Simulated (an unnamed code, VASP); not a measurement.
# AsN: VASP beside the unnamed code, part 2 of 2

One calculation is typed for both programs; each brings its own data sets. How far apart do they land? The cell is invented: As first built, before any earlier steps moved the atoms (in the runner's words): it takes the AsP structure with some of its atoms replaced by other elements, volume scaled by an estimate. It may not be a known or stable phase. The cell is taken from a series of VASP runs on this material, whose earlier steps may have relaxed, scaled or displaced it; both programs get it as it stands. Other levels of theory on this material are compared in a session of their own. Valence electrons are named where the data sets of a main pair hold unlike numbers.

VASP 6.6.1 and the unnamed code.

So far: Starting point; the unnamed code: band structure, PBE; VASP: band structure, PBE; Differences; Further runs.

### Step 6. VASP: band structure, PBE, spin-orbit coupling

Level of this step: PBE, spin-orbit coupling; plane waves and PAW (As, N); invented cell (VASP).

A single point gives forces, pressure and levels at one fixed geometry, so differences don't come from the geometry; what else differs is listed under the comparison.

File INCAR:

```
SYSTEM = AsN
PREC = Accurate
ENCUT = 520
EDIFF = 1E-06
NELM = 100
ISMEAR = 0
SIGMA = 0.02
LREAL = .FALSE.
ALGO = Normal
GGA = PE
LNONCOLLINEAR = .TRUE.
MAGMOM = 0 0 0 0 0 0
NBANDS = 22
GGA_COMPAT = .FALSE.
LASPH = .TRUE.
LSORBIT = .TRUE.
LORBIT = 11
LWAVE = .FALSE.
LCHARG = .FALSE.
KPAR = 4
```

File POSCAR:

```
AsN
1.0
    1.5114398648      0.8726303735      3.7032867518
   -1.5114398648      0.8726303735      3.7032867518
    0.0000000000     -1.7452607470      3.7032867518
As N
1 1
Direct
    0.2095845238      0.2095845238      0.2095845238
    0.7904154762      0.7904154762      0.7904154762
```

File KPOINTS:

```
Automatic mesh
0
Gamma
7 7 7
0 0 0
```

File KPOINTS_OPT:

```
Line mode
16
Line-mode
Reciprocal
  0.00000000   0.00000000   0.00000000 GAMMA
  0.50000000   0.00000000   0.00000000 L

  0.50000000   0.00000000   0.00000000 L
  0.50000000   0.20368311  -0.20368311 B1

  0.79631689   0.50000000   0.20368311 B
  0.50000000   0.50000000   0.50000000 Z

  0.50000000   0.50000000   0.50000000 Z
  0.00000000   0.00000000   0.00000000 GAMMA

  0.00000000   0.00000000   0.00000000 GAMMA
  0.35184155   0.00000000  -0.35184155 X

  0.64815845   0.35184155   0.00000000 Q
  0.50000000   0.50000000   0.00000000 F

  0.50000000   0.50000000   0.00000000 F
  0.64815845   0.64815845   0.20368311 P1

  0.64815845   0.64815845   0.20368311 P1
  0.50000000   0.50000000   0.50000000 Z

  0.50000000   0.00000000   0.00000000 L
  0.79631689   0.35184155   0.35184155 P
```

PAW data sets: As and N (PBE family, release 64).

The run is started by

```bash
> mpirun -np 4 vasp_ncl
```

Numbers of over 12 decimals in the logs are rounded to 6 here.

The log of the run:

```text
[... set-up lines as in an earlier step ...]
 entering main loop
       N       E                     dE             d eps       ncg     rms          rms(c)
DAV:   1     0.364144388726E+02    0.36414E+02   -0.45447E+03  3696   0.810E+02
DAV:   2    -0.107592515498E+02   -0.47174E+02   -0.44521E+02  4916   0.173E+02
DAV:   3    -0.132721375291E+02   -0.25129E+01   -0.24915E+01  4620   0.389E+01
DAV:   4    -0.132867736278E+02   -0.14636E-01   -0.14634E-01  4160   0.346E+00
[...]
DAV:  12    -0.117441138477E+02   -0.63415E-05   -0.50338E-06  4166   0.193E-02    0.110E-02
DAV:  13    -0.117441178445E+02   -0.39968E-05   -0.42628E-06  4182   0.173E-02    0.325E-03
DAV:  14    -0.117441176602E+02    0.18430E-06   -0.31368E-07  2934   0.501E-03
   1 F= -.11744118E+02 E0= -.11744118E+02  d E =-.121012E-06  mag=    -0.0000    -0.0000     0.0000
 Start KPOINTS_OPT (optional k-point list driver)
k-point batch [1-84\144]
       N       E                     dE             ncg
DAV:   1     0.231455878381E+04   -0.18368E+05     3696
DAV:   2    -0.164562361257E+04   -0.39602E+04     5030
DAV:   3    -0.185487585240E+04   -0.20925E+03     4658
DAV:   4    -0.185619441327E+04   -0.13186E+01     4260
DAV:   5    -0.185620168391E+04   -0.72706E-02     4626
DAV:   6    -0.185620175137E+04   -0.67458E-04     4414
DAV:   7    -0.185620175211E+04   -0.74067E-06     3842
k-point batch [85-144\144]
       N       E                     dE             ncg
DAV:   1     0.634256942218E+04   -0.21493E+05     2640
DAV:   2     0.373709413288E+04   -0.26055E+04     3476
DAV:   3     0.361210221163E+04   -0.12499E+03     3346
DAV:   4     0.361135862400E+04   -0.74359E+00     2874
DAV:   5     0.361135501502E+04   -0.36090E-02     3138
DAV:   6     0.361135498485E+04   -0.30166E-04     2970
DAV:   7     0.361135498452E+04   -0.32990E-06     2656
```

OUTCAR, selected parts (step 6):

```text
  Total        0.0521541      0.0521541      0.4975921      0.0000000      0.0000000      0.0000000
  in kB        2.8512756      2.8512766     27.2034684      0.0000000      0.0000000      0.0000000
  external PRESSURE =      10.9686735 kB  Pullay stress =       0.0000000 kB

 POSITION                                       TOTAL-FORCE (eV/Angst)
 -----------------------------------------------------------------------------------
      0.00000      0.00000      2.32845         0.000000     -0.000000      0.021346
      0.00000      0.00000      8.78141         0.000000      0.000000     -0.021346
 -----------------------------------------------------------------------------------
    total drift:                               -0.000000      0.000010      0.000462

  FREE ENERGIE OF THE ION-ELECTRON SYSTEM (eV)
  ---------------------------------------------------
  free  energy   TOTEN  =       -11.7441176602 eV

  energy  without entropy=      -11.7441175391  energy(sigma->0) =      -11.74411760

 magnetization (x)
# of ion       s       p       d       tot
------------------------------------------
    1        0.000   0.000   0.000   0.000
    2        0.000   0.000   0.000   0.000
--------------------------------------------------
tot          0.000   0.000   0.000   0.000

 magnetization (y)
# of ion       s       p       d       tot
------------------------------------------
    1        0.000   0.000   0.000   0.000
    2       -0.000   0.000   0.000  -0.000
--------------------------------------------------
tot         -0.000   0.000   0.000  -0.000

 magnetization (z)
# of ion       s       p       d       tot
------------------------------------------
    1        0.000   0.000   0.000   0.000
    2        0.000   0.000   0.000   0.000
--------------------------------------------------
tot          0.000   0.000   0.000   0.000

[... 1 part as in an earlier step ...]

[... 2 further parts left out ...]
[key lines of the parts left out:]
E-fermi :   5.4157
```

The run ends at a pressure of 1.10 GPa, with forces up to 0.021 eV/Å.

### Step 7. The unnamed code: band structure, PBE, spin-orbit coupling

The same cell, functional, mesh and smearing now go to the unnamed code, which takes its cutoff from its data sets.

The cell is taken from a series of VASP runs on this material, whose earlier steps may have relaxed, scaled or displaced it; both programs get it as it stands.

File input.yaml:

```yaml
crystal:
  lattice:
    - [1.5114398648, 0.8726303735, 3.7032867518]
    - [-1.5114398648, 0.8726303735, 3.7032867518]
    - [0.0, -1.745260747, 3.7032867518]
  atoms:
    - { symbol: As, position: [0.2095845238, 0.2095845238, 0.2095845238] }
    - { symbol: "N", position: [0.7904154762, 0.7904154762, 0.7904154762] }
hamiltonian:
  xc: pbe
  pseudopotentials: { kind: paw_fr }
magnetization:
  noncollinear: true
  spin_orbit: true
kpoints:
  mp_grid: { grid: [7, 7, 7] }
  band_path:
    path:
      - [0.0, 0.0, 0.0]
      - [0.13333, 0.0, 0.0]
      - [0.3, 0.0, 0.0]
      - [0.46667, 0.0, 0.0]
      - [0.5, 0.04074, -0.04074]
      - [0.5, 0.10863, -0.10863]
      - [0.5, 0.17653, -0.17653]
      - [0.75681, 0.5, 0.24319]
      - [0.65804, 0.5, 0.34196]
      - [0.55926, 0.5, 0.44074]
      - [0.46667, 0.46667, 0.46667]
      - [0.3, 0.3, 0.3]
      - [0.13333, 0.13333, 0.13333]
      - [0.0, 0.0, 0.0]
      - [0.11728, 0.0, -0.11728]
      - [0.2111, 0.0, -0.2111]
      - [0.32839, 0.0, -0.32839]
      - [0.61853, 0.38147, 0.0]
      - [0.56914, 0.43086, 0.0]
      - [0.51975, 0.48025, 0.0]
      - [0.51975, 0.51975, 0.02716]
      - [0.56914, 0.56914, 0.09505]
      - [0.61853, 0.61853, 0.16295]
      - [0.63828, 0.63828, 0.22344]
      - [0.5889, 0.5889, 0.32221]
      - [0.53951, 0.53951, 0.42098]
      - [0.5, 0.0, 0.0]
      - [0.59877, 0.11728, 0.11728]
      - [0.69754, 0.23456, 0.23456]
      - [0.79632, 0.35184, 0.35184]
    npoints: 1
scf:
  occupations: { method: gaussian, width: 0.02 }
  n_extra_bands: 14
output:
  forces: true
  stress: true
  eigenvalues: true
```

The run is started by

```bash
> dft run input.yaml --threads 2 --pin off --max-ram 4608MiB --backend cpu --events-out ev --progress --plain --runs-dir out
```

The log of the run:

```text
[...]
non-collinear run that drives no moment, with spin-orbit: no starting moment large enough to seed its density (crystal.atoms[].spin), no starting occupations that ask for one, no magnetisation constraint and no magnetic field, so the semilocal B_xc is pinned to zero
Crystal: 2 atoms, lattice volume = 29.306 Å³
[...]
k-point 1: bands = [... 16 lower, 6.6980, 6.7000, 7.3248, 7.3493, 12.5700, 12.6062, 14.0109, 14.1605, ... 10 higher]
  k-point 2: bands = [... 16 lower, 5.9859, 5.9898, 8.0727, 8.0847, 11.2361, 11.2619, 14.1203, 14.1909, ... 10 higher]
  k-point 43: bands = [... 16 lower, 6.6707, 6.6735, 10.0876, 10.0936, 12.0936, 12.1469, 13.9106, 13.9175, ... 10 higher]
[key lines of the parts left out:]
SCF converged after 8 iterations
Magnetization: |M| = 0.0000 μB,  M = (+0.0000, +0.0000, +0.0000) μB
Free energy (F): -5238.957897 eV
Fermi energy:    10.037973 eV
P = ⅓ Tr σ = 0.5185 GPa (5.185 kbar)
```

It took 4.4 s on 2 threads of Intel Xeon 6975P-C (Granite Rapids), shared host; peak memory 0.49 GiB; 8.3 s of CPU time.

### Step 8. Comparison

What differs besides the data sets and the points named for the pairs above, as far as they apply: spin-orbit coupling enters by fully relativistic files in the unnamed code and inside the spheres in VASP; the data sets hold 20 valence electrons in the unnamed code (on its fully relativistic PAW (standard-fr) files) and 10 in VASP. Total energies have different zeros and are not compared.

Both answers:

```tsv
quantity	unnamed code	VASP	difference
pressure (GPa)	0.52	1.10	-0.58
pressure without the unnamed code's Pulay correction (GPa)	0.19	1.10	-0.90
```

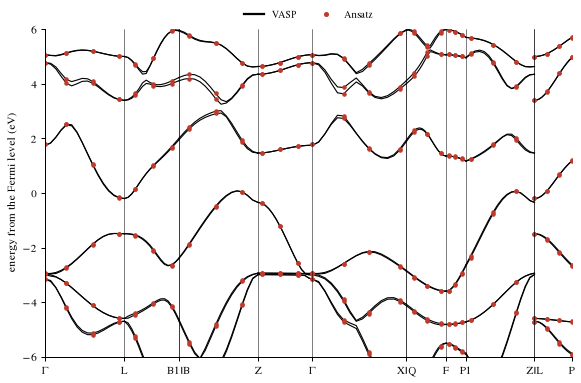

Bands from VASP (lines) and levels from the unnamed code (dots). Dots without a line are higher empty bands that the VASP plot leaves out.

At this near-relaxed geometry the largest component of a force difference is 96 meV/Å. Levels from 3 eV below to 2 eV above the Fermi level differ by 14 meV r.m.s. and 31 meV at most; each VASP level is matched to the nearest of the unnamed code, which flatters the figure a little. The unnamed code's pressure holds a Pulay correction of 0.32 GPa; VASP's holds none.

### Step 9. Other set-ups

Further runs change the set-up of one program: the unnamed code's method, potentials or start, or VASP's data sets, cutoff or form of LDA. The table gives the unnamed code less VASP for each quantity, since a change that brings one quantity closer may part another.

```tsv
run	r.m.s. force difference (meV/Å)	pressure (GPa)	pressure without the unnamed code's Pulay correction (GPa)
as above	56	-0.58	-0.90
The unnamed code's larger PAW set (cutoff 900 eV)	62	-0.62	-0.75
norm-conserving potentials (cutoff 1143 eV)	60	-0.19
```

Wall times of the further runs, in the table's order: the unnamed code 15 s and the unnamed code 12 s, on 2 threads of Intel Xeon 6975P-C (Granite Rapids), shared host.

### Step 10. Results

```yaml
r_m_s_force_difference_band_structure_pbe: 62 meV/Å
difference_in_pressure_band_structure_pbe: -0.61 GPa
r_m_s_force_difference_band_structure_pbe_spin_orbit_coupling: 56 meV/Å
difference_in_pressure_band_structure_pbe_spin_orbit_coupling: -0.58 GPa
```

The r.m.s. force difference is 62 meV/Å (band structure, PBE), beyond the 12 meV/Å picked in this series as the mark of a large difference. The data sets hold unlike numbers of valence electrons (20 in the unnamed code and 10 in VASP), so part of the differences comes from the potentials. Band structure, PBE, norm-conserving potentials (cutoff 1240 eV): the difference in pressure goes from -0.61 to -0.45 GPa. Band structure, PBE, spin-orbit coupling, norm-conserving potentials (cutoff 1143 eV): the difference in pressure goes from -0.58 to -0.19 GPa. 12 further runs of this series are not shown here. Such differences can come from data sets, numerical settings and the points named under the comparisons, not from the functional's error against experiment.

[Lines on the potential files, build, host, timing and source positions are cut from VASP's logs without a mark.]

[Logs are printed without paths, hosts, clocks, repeated set-up lines and the standing remarks that a program may print on its own settings, such as how far it seeks lower states.]

[Hosts, paths, dates, database ids (printed as entryN), source tags and the programs' standing remarks are cut or masked in the printed files.]
